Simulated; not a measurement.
**Molecular dynamics of CH5FN2SSi**

- system: CH5FN2SSi, SMILES N=C(F)S[SiH2]N
- method: RKS revPBE/6-31G*

The geometry comes from this level: PBE0-D4/def2-TZVP. Figures and captions count atoms from 1; the log counts them from 0 in places.

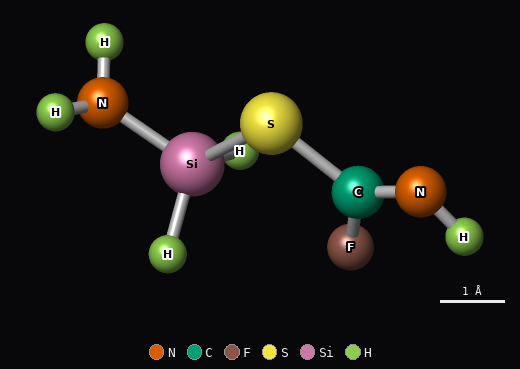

Figure 1. The structure as given in the input (ball-and-stick view, seen at a tilt). Bond lengths as drawn: C–F 1.36 Å, C–N 1.24 Å, C–S 1.75 Å, H–N 1.01 to 1.02 Å, H–Si 1.48 Å, N–Si 1.70 Å and S–Si 2.18 Å.

### Key numbers

- outcome: finished
- mean temperature over the second half: 748 K
- trajectory: 20 steps, 20 fs
- ensemble: nve
- temperature in the input: 1500 K
- time step: 1 fs
- potential energy (last step): −25521.3952 eV
- SCF solution under orbital rotations (last step): stable
- largest force (length of the vector) (last step): 5.143 eV/Å
- dipole moment (last step): 1.20 D
- hardware: 4 threads of AMD EPYC, 63 GiB of memory available, shared host
- wall time: 35 s (CPU time 2.1 min)
- peak memory: 0.58 GiB

So short a trajectory is not equilibrated.

### The input
```yaml
crystal:
  periodic: [false, false, false]
  atoms:
    - {symbol: N, position_ang: [2.874633, -1.315868, 0.491567]}
    - {symbol: C, position_ang: [1.710048, -0.878414, 0.509085]}
    - {symbol: F, position_ang: [0.875320, -1.038902, 1.568627]}
    - {symbol: S, position_ang: [0.975044, -0.000054, -0.809203]}
    - {symbol: Si, position_ang: [-1.014727, 0.388128, -0.011647]}
    - {symbol: N, position_ang: [-1.901699, 1.251131, -1.183356]}
    - {symbol: H, position_ang: [3.113815, -1.797687, 1.355101]}
    - {symbol: H, position_ang: [-0.886257, 1.218113, 1.205657]}
    - {symbol: H, position_ang: [-1.683588, -0.905351, 0.246677]}
    - {symbol: H, position_ang: [-1.730552, 2.229022, -1.349914]}
    - {symbol: H, position_ang: [-2.266736, 0.792980, -2.001997]}
basis:
  gaussian: {orbitals: "6-31G*"}
hamiltonian: {xc: {name: revPBE}}
md: {timestep: 1 fs, n_steps: 20, ensemble: nve, temperature: 1500, initial_velocities: maxwell_boltzmann, seed: 644}
```

Command:
```bash
dft run in.yaml --threads 4 --pin off --events-out ev --progress --plain --max-ram 10444MiB
```

### Output
```
Functional definition: revPBE
  name "revPBE"
  cite "Zhang & Yang, Phys. Rev. Lett. 80, 890 (1998) doi:10.1103/PhysRevLett.80.890"
  cite "Perdew, Burke & Ernzerhof, Phys. Rev. Lett. 77, 3865 (1996) doi:10.1103/PhysRevLett.77.3865"
  parameter kappa = 1.245
  parameter beta = 0.06672455060314922
  exchange = pbe_x(kappa = kappa, mu = beta*pi^2/3)
  correlation = pbe_c(beta = beta)
1287 factors; their error is unknown
mean field evaluation 1: about -25509.6626 eV, gradient 8.0e1 eV
mean field evaluation 2: about -25433.4887 eV, gradient 1.8e2 eV
mean field evaluation 4: about -25521.3088 eV, gradient 2.2e1 eV
mean field evaluation 8: about -25522.2311 eV, gradient 1.9e-1 eV
mean field evaluation 16: about -25522.1445 eV, gradient 2.9e-3 eV
mean field -25522.14448454 eV, -937.9215102759 hartree, gradient 5.2e-5 eV, S^2 0.000000; 0 other end points of the search recorded, 0 dependent functions left out
the calculation of the forces begins
reference -25522.14452779 eV, -937.9215118656 hartree; 32, 32 occupied and 76, 76 virtual orbitals, 1287 factors
md step     0: t =     0.00 fs  T =  1500.0 K  F+E_penalty+E_count = -25522.14448454 eV  E_kin = 1.745010 eV  conserved = -25520.39947455 eV  (30 SCF iters)
these checks for a lower state are left out or cut short: starts, cluster_reference, orbital_swaps, neighbouring_geometries, increment
1287 factors; their error is unknown
mean field -25521.97611129 eV, -937.9153226730 hartree, gradient 8.1e-6 eV, S^2 0.000000; 0 other end points of the search recorded, 0 dependent functions left out
[... from here on the field's lines of each further geometry are left out, up to the last ...]
md step     1: t =     1.00 fs  T =  1375.9 K  F+E_penalty+E_count = -25521.97611129 eV  E_kin = 1.600583 eV  conserved = -25520.37552837 eV  (32 SCF iters)
md step     2: t =     2.00 fs  T =  1125.3 K  F+E_penalty+E_count = -25521.66353202 eV  E_kin = 1.309138 eV  conserved = -25520.35439368 eV  (32 SCF iters)
md step     3: t =     3.00 fs  T =   991.8 K  F+E_penalty+E_count = -25521.51268852 eV  E_kin = 1.153827 eV  conserved = -25520.35886141 eV  (32 SCF iters)
md step     4: t =     4.00 fs  T =   963.8 K  F+E_penalty+E_count = -25521.48582391 eV  E_kin = 1.121243 eV  conserved = -25520.36458047 eV  (32 SCF iters)
md step     5: t =     5.00 fs  T =   954.1 K  F+E_penalty+E_count = -25521.48038310 eV  E_kin = 1.109984 eV  conserved = -25520.37039873 eV  (32 SCF iters)
md step     6: t =     6.00 fs  T =   875.7 K  F+E_penalty+E_count = -25521.39800281 eV  E_kin = 1.018766 eV  conserved = -25520.37923717 eV  (32 SCF iters)
md step     7: t =     7.00 fs  T =   674.7 K  F+E_penalty+E_count = -25521.15220430 eV  E_kin = 0.784928 eV  conserved = -25520.36727618 eV  (32 SCF iters)
md step     8: t =     8.00 fs  T =   547.7 K  F+E_penalty+E_count = -25520.97872484 eV  E_kin = 0.637174 eV  conserved = -25520.34155056 eV  (32 SCF iters)
md step     9: t =     9.00 fs  T =   687.7 K  F+E_penalty+E_count = -25521.17914480 eV  E_kin = 0.800050 eV  conserved = -25520.37909477 eV  (32 SCF iters)
md step    10: t =    10.00 fs  T =   770.0 K  F+E_penalty+E_count = -25521.28660977 eV  E_kin = 0.895803 eV  conserved = -25520.39080657 eV  (32 SCF iters)
md step    11: t =    11.00 fs  T =   625.1 K  F+E_penalty+E_count = -25521.09060192 eV  E_kin = 0.727205 eV  conserved = -25520.36339736 eV  (32 SCF iters)
md step    12: t =    12.00 fs  T =   492.4 K  F+E_penalty+E_count = -25520.92900057 eV  E_kin = 0.572783 eV  conserved = -25520.35621742 eV  (34 SCF iters)
md step    13: t =    13.00 fs  T =   491.3 K  F+E_penalty+E_count = -25520.93098775 eV  E_kin = 0.571577 eV  conserved = -25520.35941076 eV  (34 SCF iters)
md step    14: t =    14.00 fs  T =   593.6 K  F+E_penalty+E_count = -25521.05125412 eV  E_kin = 0.690609 eV  conserved = -25520.36064498 eV  (32 SCF iters)
md step    15: t =    15.00 fs  T =   761.4 K  F+E_penalty+E_count = -25521.25300229 eV  E_kin = 0.885822 eV  conserved = -25520.36718060 eV  (32 SCF iters)
md step    16: t =    16.00 fs  T =   914.6 K  F+E_penalty+E_count = -25521.44165442 eV  E_kin = 1.064032 eV  conserved = -25520.37762286 eV  (33 SCF iters)
md step    17: t =    17.00 fs  T =   944.9 K  F+E_penalty+E_count = -25521.48143938 eV  E_kin = 1.099289 eV  conserved = -25520.38215003 eV  (33 SCF iters)
md step    18: t =    18.00 fs  T =   874.4 K  F+E_penalty+E_count = -25521.37732802 eV  E_kin = 1.017260 eV  conserved = -25520.36006823 eV  (33 SCF iters)
md step    19: t =    19.00 fs  T =   880.5 K  F+E_penalty+E_count = -25521.39943343 eV  E_kin = 1.024339 eV  conserved = -25520.37509400 eV  (33 SCF iters)
the calculation of the forces begins
reference -25521.39517815 eV, -937.8939737739 hartree; 32, 32 occupied and 76, 76 virtual orbitals, 1287 factors
1287 factors; their error is unknown
mean field evaluation 192: about -25521.4846 eV, gradient 1.3e0 eV
mean field -25521.39513546 eV, -937.8939722054 hartree, gradient 2.3e-5 eV, S^2 0.000000; 1 other end points of the search recorded, 0 dependent functions left out
the calculation of the forces begins
reference -25521.39517815 eV, -937.8939737739 hartree; 32, 32 occupied and 76, 76 virtual orbitals, 1287 factors
md step    20: t =    20.00 fs  T =   875.0 K  F+E_penalty+E_count = -25521.39513546 eV  E_kin = 1.017935 eV  conserved = -25520.37720002 eV  (33 SCF iters)
```

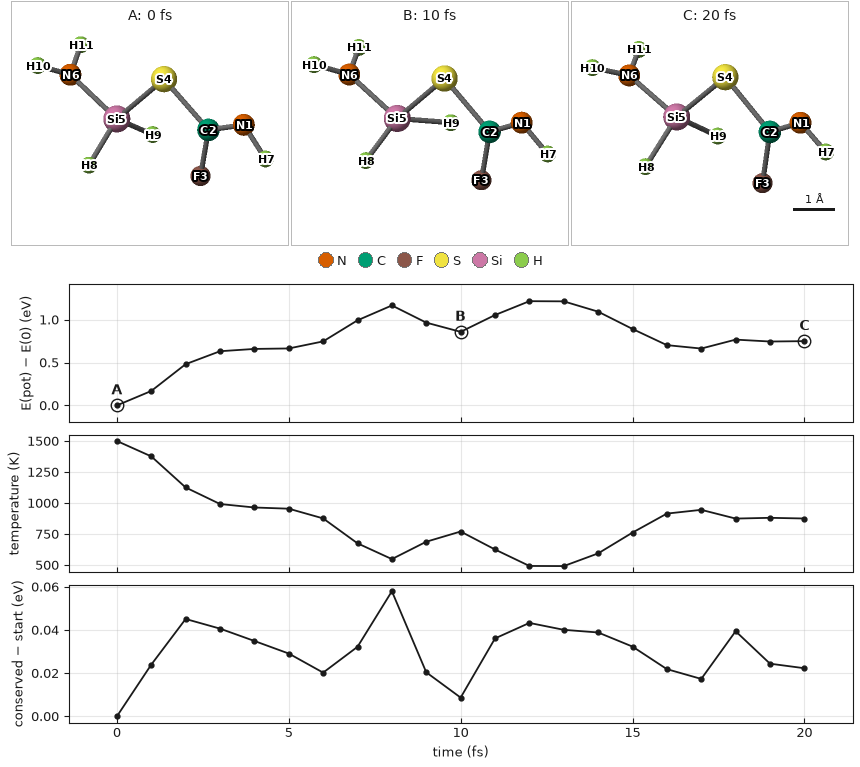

Figure 2. Frames of the molecular dynamics (ball-and-stick, seen at a tilt) above the curves, on which the letters mark them. The trajectory kept here has 21 frames over 20 fs. The temperature starts at 1500 K, ranges from 491 to 1500 K and averages 748 K over the second half. The potential energy ends 0.749 eV above its first value. The conserved quantity stays within 0.058 eV. After an unweighted best fit of the last frame on the first, the root-mean-square displacement is 0.14 Å, and F3 has moved furthest (0.26 Å).

```
Total energy: -25521.39517815 eV, -937.8939737739 hartree
Atom 0 at     2.865940    -1.218073     0.422786 Å, force     0.723015    -0.510109     0.032347 eV/Å
Atom 1 at     1.659519    -0.932161     0.539740 Å, force    -1.309568     0.791131     0.666190 eV/Å
Atom 2 at     0.773277    -1.133530     1.727554 Å, force     1.468652     0.275675    -2.087010 eV/Å
Atom 3 at     1.021211    -0.008698    -0.864086 Å, force    -0.175216    -0.138589     0.415125 eV/Å
Atom 4 at    -0.907516     0.442862    -0.043982 Å, force    -2.718558    -1.064614     0.944748 eV/Å
Atom 5 at    -2.022777     1.230054    -1.170969 Å, force     2.391633     3.164063     3.273272 eV/Å
Atom 6 at     3.311529    -1.704594     1.183183 Å, force     0.276898    -0.479103     0.828967 eV/Å
Atom 7 at    -0.883848     1.318871     1.244652 Å, force     0.207538    -0.435872    -0.879558 eV/Å
Atom 8 at    -1.620000    -1.014474     0.300354 Å, force     0.827601     1.731613    -0.412675 eV/Å
Atom 9 at    -1.945041     2.278688    -1.315042 Å, force    -0.174546    -1.628610     0.040727 eV/Å
Atom 10 at    -2.442811     0.766373    -1.888143 Å, force    -1.517448    -1.705586    -2.822133 eV/Å
Dipole moment:    -0.141441     0.179288    -0.101359 e Å
```

### Trajectory as extended XYZ (Å, eV, eV/Å), 9 of the 21 frames kept, from step=0 to step=20
```
11
Properties=species:S:1:pos:R:3:forces:R:3 step=0 time_fs=0.0 energy=-25522.14449 temperature=1500.0
N     2.8746   -1.3159    0.4916    1.6732  -0.3781  -0.5772
C     1.7100   -0.8784    0.5091   -0.5216   0.2806  -0.1795
F     0.8753   -1.0389    1.5686   -0.8419  -0.1291   0.9963
S     0.9750   -0.0001   -0.8092    0.0764   0.3197  -0.7659
Si   -1.0147    0.3881   -0.0116    0.2655  -0.2653   0.3654
N    -1.9017    1.2511   -1.1834   -0.4486   0.1585   0.0218
H     3.1138   -1.7977    1.3551    0.1187  -0.2401   0.4305
H    -0.8863    1.2181    1.2057   -0.0296   0.1900   0.2402
H    -1.6836   -0.9054    0.2467   -0.1901  -0.2374   0.0474
H    -1.7306    2.2290   -1.3499    0.0999   0.5540  -0.1065
H    -2.2667    0.7930   -2.0020   -0.2020  -0.2529  -0.4724
11
Properties=species:S:1:pos:R:3:forces:R:3 step=2 time_fs=2.0 energy=-25521.66353 temperature=1125.3
N     2.8727   -1.2924    0.4710    2.9244  -2.5050   2.5042
C     1.6971   -0.8944    0.5184   -0.9964   0.6687  -0.1583
F     0.8633   -1.0463    1.5862   -0.5665  -0.2081   0.7262
S     0.9760   -0.0027   -0.8127    0.3032   0.3585  -0.6798
Si   -1.0039    0.3947   -0.0133    0.3486  -0.5337   0.7325
N    -1.9113    1.2463   -1.1827    0.8382   3.7897   1.6037
H     3.1538   -1.8696    1.4250   -0.8779   1.6854  -2.5968
H    -0.8430    1.2886    1.2105   -0.2529  -0.3899  -0.3040
H    -1.5015   -1.0415    0.1836   -0.3195   0.7978   0.1053
H    -1.7679    2.2878   -1.4079   -0.0727  -1.8695   0.7925
H    -2.2828    0.8432   -1.9651   -1.3285  -1.7938  -2.7254
11
Properties=species:S:1:pos:R:3:forces:R:3 step=5 time_fs=5.0 energy=-25521.48038 temperature=954.1
N     2.8837   -1.2696    0.4527    0.9969  -1.9857   2.2119
C     1.6725   -0.9143    0.5311    0.2443   0.7562  -0.5738
F     0.8432   -1.0582    1.6151   -0.1116  -0.2987   0.2908
S     0.9781   -0.0059   -0.8193    0.6419   0.3821  -0.4811
Si   -0.9868    0.4030   -0.0139    0.3987  -0.9530   0.4845
N    -1.9237    1.2556   -1.1776   -1.5072   0.0670  -2.3116
H     3.1542   -1.8602    1.3523   -0.5085   1.3382  -1.7926
H    -0.7976    1.3630    1.1940   -0.4109  -0.7822  -0.5164
H    -1.2558   -1.1797    0.0984   -0.8368   1.7731   0.3107
H    -1.8257    2.2537   -1.4376    0.2618  -0.4706   0.7653
H    -2.3726    0.8190   -2.0443    0.8315   0.1735   1.6122
11
Properties=species:S:1:pos:R:3:forces:R:3 step=8 time_fs=8.0 energy=-25520.97873 temperature=547.7
N     2.8993   -1.2566    0.4445   -3.3611   2.7522  -3.8155
C     1.6500   -0.9288    0.5396    1.8747   0.7848  -1.0258
F     0.8227   -1.0714    1.6453    0.3496  -0.3214  -0.2350
S     0.9820   -0.0081   -0.8273    0.9337   0.3777  -0.2896
Si   -0.9685    0.4086   -0.0133    0.0703  -0.6935  -0.5645
N    -1.9441    1.2645   -1.1835   -1.4036  -3.6026  -0.9511
H     3.1292   -1.7731    1.1783    1.9248  -3.2581   4.8876
H    -0.7861    1.3745    1.1380   -0.3330  -0.4881   0.0246
H    -1.0825   -1.1733    0.0400   -1.4147   1.4779   0.5387
H    -1.8609    2.2037   -1.4107    0.4832   2.5846  -0.0885
H    -2.4092    0.7943   -2.0224    0.8760   0.3866   1.5190
11
Properties=species:S:1:pos:R:3:forces:R:3 step=10 time_fs=10.0 energy=-25521.28661 temperature=770.0
N     2.9008   -1.2420    0.4306   -2.0529  -0.3032   0.4999
C     1.6417   -0.9353    0.5414    1.9624   0.7263  -0.6888
F     0.8097   -1.0810    1.6650    0.6174  -0.2658  -0.6704
S     0.9859   -0.0090   -0.8331    1.0643   0.3780  -0.2618
Si   -0.9561    0.4111   -0.0136   -0.2603   0.0364  -1.3688
N    -1.9624    1.2600   -1.1912    0.9556   0.8672   1.8757
H     3.1794   -1.8207    1.2249    0.3364  -0.1541   0.5559
H    -0.7948    1.3570    1.0987   -0.1951  -0.0067   0.6399
H    -1.0314   -1.0970    0.0256   -1.6538   0.4340   0.6510
H    -1.8630    2.2710   -1.3914    0.0576  -0.6714   0.3525
H    -2.3927    0.7942   -1.9356   -0.8315  -1.0406  -1.5852
11
Properties=species:S:1:pos:R:3:forces:R:3 step=12 time_fs=12.0 energy=-25520.92900 temperature=492.4
N     2.8966   -1.2279    0.4175   -0.4705  -2.3862   3.1510
C     1.6395   -0.9395    0.5411    1.4851   0.6821  -0.1945
F     0.7980   -1.0912    1.6834    0.8758  -0.1810  -1.1150
S     0.9912   -0.0094   -0.8391    1.0554   0.3314  -0.2239
Si   -0.9441    0.4136   -0.0158   -0.5062   1.4405  -1.8947
N    -1.9784    1.2574   -1.1941    1.8077   2.4201   2.6958
H     3.2450   -1.8807    1.3021   -0.9888   1.9148  -2.2186
H    -0.8111    1.3391    1.0833   -0.0756   0.3538   1.0300
H    -1.0433   -1.0059    0.0361   -1.7482  -1.2274   0.7249
H    -1.8625    2.3182   -1.3603   -0.2906  -2.2933   0.2281
H    -2.4048    0.7572   -1.9035   -1.1442  -1.0547  -2.1831
11
Properties=species:S:1:pos:R:3:forces:R:3 step=15 time_fs=15.0 energy=-25521.25300 temperature=761.4
N     2.8882   -1.2188    0.4137    0.1460  -2.2143   2.7582
C     1.6446   -0.9416    0.5396    0.5810   0.7806   0.1630
F     0.7840   -1.1071    1.7064    1.2096  -0.0409  -1.6325
S     1.0012   -0.0094   -0.8487    0.6492   0.1484   0.0279
Si   -0.9274    0.4215   -0.0238   -0.8292   1.8270  -1.4050
N    -1.9951    1.2614   -1.1875   -0.3486  -3.3068  -0.0887
H     3.2731   -1.8379    1.2645   -0.9452   1.5388  -1.7792
H    -0.8404    1.3348    1.1292    0.0012   0.0694   0.4513
H    -1.1852   -0.9634    0.1035   -1.4180  -1.3547   0.6190
H    -1.8819    2.2488   -1.3046   -0.1825   0.6981  -0.5839
H    -2.4737    0.6647   -1.9616    1.1366   1.8544   1.4698
11
Properties=species:S:1:pos:R:3:forces:R:3 step=18 time_fs=18.0 energy=-25521.37733 temperature=874.4
N     2.8787   -1.2208    0.4235   -2.6252   2.2275  -3.5967
C     1.6540   -0.9380    0.5391   -0.2598   0.8691   0.2432
F     0.7754   -1.1231    1.7220    1.4487   0.1333  -1.9683
S     1.0131   -0.0089   -0.8582    0.1062  -0.0693   0.3407
Si   -0.9135    0.4344   -0.0359   -2.0422  -0.3403   0.1701
N    -2.0126    1.2479   -1.1796    0.5784  -2.1734   1.0807
H     3.2468   -1.6983    1.1228    2.5442  -3.1322   4.7397
H    -0.8693    1.3355    1.2113    0.1130  -0.4143  -0.5696
H    -1.4406   -1.0181    0.2200   -0.0117   1.1479  -0.0268
H    -1.9169    2.2288   -1.2939   -0.1204   1.1535  -0.5596
H    -2.4659    0.7039   -1.9260    0.2690   0.5983   0.1466
11
Properties=species:S:1:pos:R:3:forces:R:3 step=20 time_fs=20.0 energy=-25521.39513 temperature=875.0
N     2.8659   -1.2181    0.4228    0.7230  -0.5101   0.0323
C     1.6595   -0.9322    0.5397   -1.3096   0.7911   0.6662
F     0.7733   -1.1335    1.7276    1.4687   0.2757  -2.0870
S     1.0212   -0.0087   -0.8641   -0.1752  -0.1386   0.4151
Si   -0.9075    0.4429   -0.0440   -2.7186  -1.0646   0.9447
N    -2.0228    1.2301   -1.1710    2.3916   3.1641   3.2733
H     3.3115   -1.7046    1.1832    0.2769  -0.4791   0.8290
H    -0.8838    1.3189    1.2447    0.2075  -0.4359  -0.8796
H    -1.6200   -1.0145    0.3004    0.8276   1.7316  -0.4127
H    -1.9450    2.2787   -1.3150   -0.1745  -1.6286   0.0407
H    -2.4428    0.7664   -1.8881   -1.5174  -1.7056  -2.8221
```

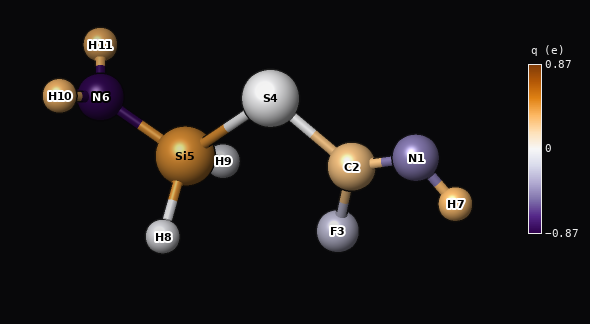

Figure 3. Mulliken charges, as the colour of each atom (ball-and-stick view, seen at a tilt; atoms are numbered from 1 in the order of the input). By element: N −0.83 to −0.50, C +0.28, F −0.24, S −0.01, Si +0.44 and H −0.07 to +0.34 e.
